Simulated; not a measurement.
# C2H7BS: single points with varied inputs, part 2 of 2

Gaussian basis; the settings change from run to run.

### Step 7. BHLYP/x2c-TZVPPall

Options: D4 dispersion.

in.yaml

```yaml
crystal:
  periodic: [false, false, false]
  atoms:
    - {symbol: B, position_ang: [-0.722194, 1.611318, 0.094833]}
    - {symbol: C, position_ang: [-0.131556, 0.281319, -0.445362]}
    - {symbol: C, position_ang: [0.459845, -0.680505, 0.567866]}
    - {symbol: S, position_ang: [1.354351, -2.089574, -0.143481]}
    - {symbol: H, position_ang: [-1.298631, 2.346403, -0.654376]}
    - {symbol: H, position_ang: [-0.588215, 1.946428, 1.238220]}
    - {symbol: H, position_ang: [0.643813, 0.589982, -1.168215]}
    - {symbol: H, position_ang: [-0.869846, -0.222303, -1.084062]}
    - {symbol: H, position_ang: [1.206681, -0.175278, 1.185160]}
    - {symbol: H, position_ang: [-0.306714, -1.053517, 1.249914]}
    - {symbol: H, position_ang: [0.317864, -2.611074, -0.819798]}
basis:
  gaussian: {orbitals: x2c-TZVPPall}
hamiltonian: {xc: {name: BHLYP}, dispersion: d4}
output: {forces: true}
```

Run with:

```bash
> dft run in.yaml --threads 2 --pin off --events-out ev --progress --plain --max-ram 4352MiB
```

Output:

```text
Functional definition: BHLYP
  name "BHLYP"
  cite "Becke, J. Chem. Phys. 98, 1372 (1993) doi:10.1063/1.464304"
  cite "Becke, Phys. Rev. A 38, 3098 (1988) doi:10.1103/PhysRevA.38.3098"
  cite "Lee, Yang & Parr, Phys. Rev. B 37, 785 (1988) doi:10.1103/PhysRevB.37.785"
  parameter a = 0.5
  exchange = (1 - a)*b88_x + a*exact_x
  correlation = lyp_c
1387 factors; their error is unknown
mean field evaluation 1: about -13724.7949 eV, gradient 4.4e1 eV
mean field evaluation 2: about -13725.3296 eV, gradient 4.0e1 eV
mean field evaluation 4: about -13729.3903 eV, gradient 1.6e0 eV
mean field evaluation 8: about -13729.3959 eV, gradient 7.9e-2 eV
mean field evaluation 16: about -13729.4472 eV, gradient 1.1e-4 eV
mean field -13729.44715999 eV, -504.5478769759 hartree, gradient 3.1e-5 eV, S^2 0.000000; 0 other end points of the search recorded, 0 dependent functions left out
the calculation of the forces begins
reference -13729.44734837 eV, -504.5478838988 hartree; 20, 20 occupied and 213, 213 virtual orbitals, 1387 factors
Total energy: -13729.67332897 eV, -504.5561885330 hartree
Relativity: scalar
Atom 0 at    -0.722194     1.611318     0.094833 Å, force    -0.090000     0.191301     0.082516 eV/Å
Atom 1 at    -0.131556     0.281319    -0.445362 Å, force     0.035755    -0.040392    -0.378491 eV/Å
Atom 2 at     0.459845    -0.680505     0.567866 Å, force     0.000882     0.084908     0.352423 eV/Å
Atom 3 at     1.354351    -2.089574    -0.143481 Å, force    -0.297990    -0.094249    -0.153207 eV/Å
Atom 4 at    -1.298631     2.346403    -0.654376 Å, force     0.133443    -0.170312     0.186015 eV/Å
Atom 5 at    -0.588215     1.946428     1.238220 Å, force    -0.034873    -0.072895    -0.269655 eV/Å
Atom 6 at     0.643813     0.589982    -1.168215 Å, force    -0.198978    -0.090894     0.228556 eV/Å
Atom 7 at    -0.869846    -0.222303    -1.084062 Å, force     0.197352     0.124277     0.213473 eV/Å
Atom 8 at     1.206681    -0.175278     1.185160 Å, force    -0.236694    -0.142649    -0.186593 eV/Å
Atom 9 at    -0.306714    -1.053517     1.249914 Å, force     0.235455     0.118306    -0.218934 eV/Å
Atom 10 at     0.317864    -2.611074    -0.819798 Å, force     0.255648     0.092598     0.143897 eV/Å
Dipole moment:    -0.231171     0.120040    -0.023109 e Å
```

Run time: 9 s. Hardware: 2 threads of Arm Neoverse V1, shared host; peak memory 0.6 GiB.

Largest force 0.382 eV/Å, dipole 1.26 D.

### Step 8. revPBE/def2-mTZVPP

Set apart from the defaults: a point charge of 1.00 e beside it, D3(BJ) dispersion.

in.yaml: that of step 7 with these lines changed.

```diff
@@ -15,4 +15,4 @@
 basis:
-  gaussian: {orbitals: x2c-TZVPPall}
-hamiltonian: {xc: {name: BHLYP}, dispersion: d4}
+  gaussian: {orbitals: def2-mTZVPP, point_charges: [{charge: 1.00, position_ang: [4.587, 0.427, 0.460]}]}
+hamiltonian: {xc: {name: revPBE}, dispersion: d3bj}
 output: {forces: true}
```

Launched as before.

Output:

```text
Functional definition: revPBE
  name "revPBE"
  cite "Zhang & Yang, Phys. Rev. Lett. 80, 890 (1998) doi:10.1103/PhysRevLett.80.890"
  cite "Perdew, Burke & Ernzerhof, Phys. Rev. Lett. 77, 3865 (1996) doi:10.1103/PhysRevLett.77.3865"
  parameter kappa = 1.245
  parameter beta = 0.06672455060314922
  exchange = pbe_x(kappa = kappa, mu = beta*pi^2/3)
  correlation = pbe_c(beta = beta)
1196 factors; their error is unknown
mean field evaluation 1: about -13687.1505 eV, gradient 6.5e1 eV
mean field evaluation 2: about -13666.2960 eV, gradient 1.0e2 eV
mean field evaluation 4: about -13697.3373 eV, gradient 7.6e0 eV
mean field evaluation 8: about -13697.4490 eV, gradient 2.6e-1 eV
mean field evaluation 16: about -13697.4491 eV, gradient 2.3e-5 eV
mean field -13697.44911284 eV, -503.3719704323 hartree, gradient 2.3e-5 eV, S^2 0.000000; 0 other end points of the search recorded, 0 dependent functions left out
the calculation of the forces begins
reference -13697.44916781 eV, -503.3719724525 hartree; 20, 20 occupied and 99, 99 virtual orbitals, 1196 factors
Total energy: -13698.01103774 eV, -503.3926207914 hartree
Atom 0 at    -0.722194     1.611318     0.094833 Å, force    -0.243738     0.230726     0.071123 eV/Å
Atom 1 at    -0.131556     0.281319    -0.445362 Å, force    -0.020958     0.095407    -0.036541 eV/Å
Atom 2 at     0.459845    -0.680505     0.567866 Å, force    -0.257577     0.213280     0.147219 eV/Å
Atom 3 at     1.354351    -2.089574    -0.143481 Å, force     0.728338    -0.418365    -0.028654 eV/Å
Atom 4 at    -1.298631     2.346403    -0.654376 Å, force    -0.018053     0.053233    -0.074486 eV/Å
Atom 5 at    -0.588215     1.946428     1.238220 Å, force     0.068810     0.034609     0.145456 eV/Å
Atom 6 at     0.643813     0.589982    -1.168215 Å, force     0.147048     0.057790    -0.260364 eV/Å
Atom 7 at    -0.869846    -0.222303    -1.084062 Å, force    -0.147348    -0.118001    -0.149691 eV/Å
Atom 8 at     1.206681    -0.175278     1.185160 Å, force     0.140619     0.183521     0.292206 eV/Å
Atom 9 at    -0.306714    -1.053517     1.249914 Å, force    -0.154716    -0.068729     0.200834 eV/Å
Atom 10 at     0.317864    -2.611074    -0.819798 Å, force    -0.183967    -0.145915    -0.252794 eV/Å
Dipole moment:    -0.526084     0.054834    -0.085567 e Å
```

Run time: 1.9 s. Hardware: 2 threads of Arm Neoverse V1, shared host.

Largest force 0.840 eV/Å, dipole 2.57 D.

### Step 9. B3LYP5/aug-pcseg-2

in.yaml: that of step 8 with these lines changed.

```diff
@@ -15,4 +15,3 @@
 basis:
-  gaussian: {orbitals: def2-mTZVPP, point_charges: [{charge: 1.00, position_ang: [4.587, 0.427, 0.460]}]}
-hamiltonian: {xc: {name: revPBE}, dispersion: d3bj}
-output: {forces: true}
+  gaussian: {orbitals: aug-pcseg-2}
+hamiltonian: {xc: {name: B3LYP5}}
```

The command is unchanged.

Output:

```text
Functional definition: B3LYP5
  name "B3LYP5"
  cite "Stephens, Devlin, Chabalowski & Frisch, J. Phys. Chem. 98, 11623 (1994) doi:10.1021/j100096a001"
  cite "Becke, Phys. Rev. A 38, 3098 (1988) doi:10.1103/PhysRevA.38.3098"
  cite "Lee, Yang & Parr, Phys. Rev. B 37, 785 (1988) doi:10.1103/PhysRevB.37.785"
  cite "Vosko, Wilk & Nusair, Can. J. Phys. 58, 1200 (1980) doi:10.1139/p80-159"
  parameter a0 = 0.2
  parameter ax = 0.72
  parameter ac = 0.81
  exchange = (1 - a0 - ax)*slater_x + ax*b88_x + a0*exact_x
  correlation = (1 - ac)*vwn5_c + ac*lyp_c
1366 factors; their error is unknown
mean field evaluation 1: about -13687.1877 eV, gradient 6.6e1 eV
mean field evaluation 2: about -13674.4378 eV, gradient 9.2e1 eV
mean field evaluation 4: about -13697.6302 eV, gradient 4.9e0 eV
mean field evaluation 8: about -13697.6849 eV, gradient 4.6e-2 eV
mean field evaluation 16: about -13697.6912 eV, gradient 4.7e-5 eV
mean field -13697.69124324 eV, -503.3808685605 hartree, gradient 4.0e-5 eV, S^2 0.000000; 0 other end points of the search recorded, 0 dependent functions left out
reference -13697.69157070 eV, -503.3808805944 hartree; 20, 20 occupied and 329, 329 virtual orbitals, 1366 factors
Total energy: -13697.69157070 eV, -503.3808805944 hartree
```

It took 13 s on 2 threads of Arm Neoverse V1, shared host; peak memory 0.77 GiB.

### Step 10. revPBE0/6-31G

Set apart from the defaults: relativity set to scalar.

in.yaml: that of step 9 with these lines changed.

```diff
@@ -15,3 +15,4 @@
 basis:
-  gaussian: {orbitals: aug-pcseg-2}
-hamiltonian: {xc: {name: B3LYP5}}
+  gaussian: {orbitals: 6-31G}
+hamiltonian: {xc: {name: revPBE0}, pseudopotentials: {relativity: scalar}}
+output: {forces: true}
```

Launched as before.

Output:

```text
Functional definition: revPBE0
  name "revPBE0"
  cite "Zhang & Yang, Phys. Rev. Lett. 80, 890 (1998) doi:10.1103/PhysRevLett.80.890"
  cite "Adamo & Barone, J. Chem. Phys. 110, 6158 (1999) doi:10.1063/1.478522"
  cite "Perdew, Burke & Ernzerhof, Phys. Rev. Lett. 77, 3865 (1996) doi:10.1103/PhysRevLett.77.3865"
  parameter a = 0.25
  parameter kappa = 1.245
  parameter beta = 0.06672455060314922
  exchange = (1 - a)*pbe_x(kappa = kappa, mu = beta*pi^2/3) + a*exact_x
  correlation = pbe_c(beta = beta)
744 factors; integrals over basis functions are off by at most 2.5e-4 eV
mean field evaluation 1: about -13718.2280 eV, gradient 3.5e1 eV
mean field evaluation 2: about -13717.6110 eV, gradient 3.7e1 eV
mean field evaluation 4: about -13721.2579 eV, gradient 1.1e0 eV
mean field evaluation 8: about -13721.4793 eV, gradient 7.0e-2 eV
mean field -13721.47934421 eV, -504.2550651470 hartree, gradient 8.5e-5 eV, S^2 0.000000; 0 other end points of the search recorded, 0 dependent functions left out
the calculation of the forces begins
reference -13721.47937128 eV, -504.2550661418 hartree; 20, 20 occupied and 34, 34 virtual orbitals, 744 factors
Total energy: -13721.47937128 eV, -504.2550661418 hartree
Relativity: scalar
Atom 0 at    -0.722194     1.611318     0.094833 Å, force    -0.126453     0.216645     0.137054 eV/Å
Atom 1 at    -0.131556     0.281319    -0.445362 Å, force     0.007370    -0.006846    -0.242716 eV/Å
Atom 2 at     0.459845    -0.680505     0.567866 Å, force    -0.484463     0.957527     0.786566 eV/Å
Atom 3 at     1.354351    -2.089574    -0.143481 Å, force     1.327757    -0.905677    -0.219389 eV/Å
Atom 4 at    -1.298631     2.346403    -0.654376 Å, force    -0.034263     0.054487    -0.020728 eV/Å
Atom 5 at    -0.588215     1.946428     1.238220 Å, force    -0.008839     0.035358     0.041566 eV/Å
Atom 6 at     0.643813     0.589982    -1.168215 Å, force     0.129381     0.019641    -0.078266 eV/Å
Atom 7 at    -0.869846    -0.222303    -1.084062 Å, force    -0.134827    -0.069546    -0.065983 eV/Å
Atom 8 at     1.206681    -0.175278     1.185160 Å, force     0.004292     0.064263     0.041808 eV/Å
Atom 9 at    -0.306714    -1.053517     1.249914 Å, force    -0.090251     0.007430     0.056620 eV/Å
Atom 10 at     0.317864    -2.611074    -0.819798 Å, force    -0.589704    -0.373282    -0.436532 eV/Å
Dipole moment:    -0.333312     0.148136    -0.053938 e Å
```

It took 1.5 s on 2 threads of Arm Neoverse V1, shared host.

Largest force 1.622 eV/Å, dipole 1.77 D.

### Step 11. All runs side by side

```tsv
level	charge	multiplicity	geometry	functions	energy (eV)	time
RPA/aug-cc-pVTZ	0	3	shaken	349	-13712.073	3.7 min
RPBE/cc-pVTZ-DK	0	1	relaxed, point charge	222	-13731.596	4.1 s
SPW92/def2-SVP	0	1	relaxed	95	-13627.066	0.7 s
wB97/cc-pVTZ	0	1	relaxed	222	-13699.956	52 s
RPA/6-31G	0	3	shaken	54	-13660.905	2.2 s
BHLYP/x2c-TZVPPall	0	1	relaxed	233	-13729.673	9 s
revPBE/def2-mTZVPP	0	1	relaxed, point charge	119	-13698.011	1.9 s
B3LYP5/aug-pcseg-2	0	1	relaxed	349	-13697.692	13 s
revPBE0/6-31G	0	1	relaxed	54	-13721.479	1.5 s
```

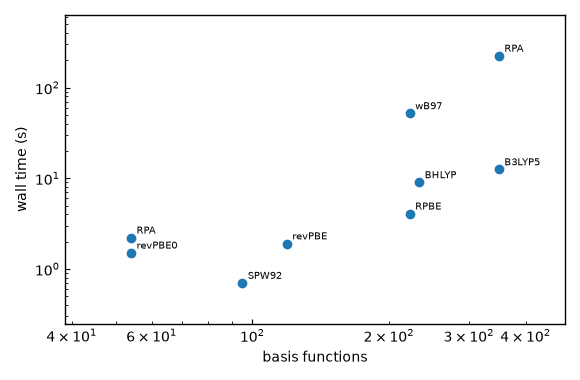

Wall time against the number of basis functions (shared host).

### Step 12. Outcome

This closing draws on all 2 parts.

| quantity | value |
| --- | --- |
| runs | 9 |
| quickest | SPW92/def2-SVP, 0.7 s |
| slowest | RPA/aug-cc-pVTZ, 3.7 min |
| spread of total energies, same state and geometry | 102.6 eV |
| dipole, same state and geometry | 1.26 to 1.77 D |

What this shows: RPA/aug-cc-pVTZ took 320 times as long as SPW92/def2-SVP. The jobs differ in tasks and options as well as level. Total energies at one charge and spin differ by 103 eV between levels, so only differences within one level mean anything. Some of these runs are scalar-relativistic and others not, which shifts the totals of all-electron atoms past neon by several eV an atom and more; core potentials, where a basis has them, take the core out of the total altogether. At the PBE0-D4/def2-TZVP geometry and in the same state, the sound runs without point charges leave forces up to 1.62 eV/Å (revPBE0/6-31G).
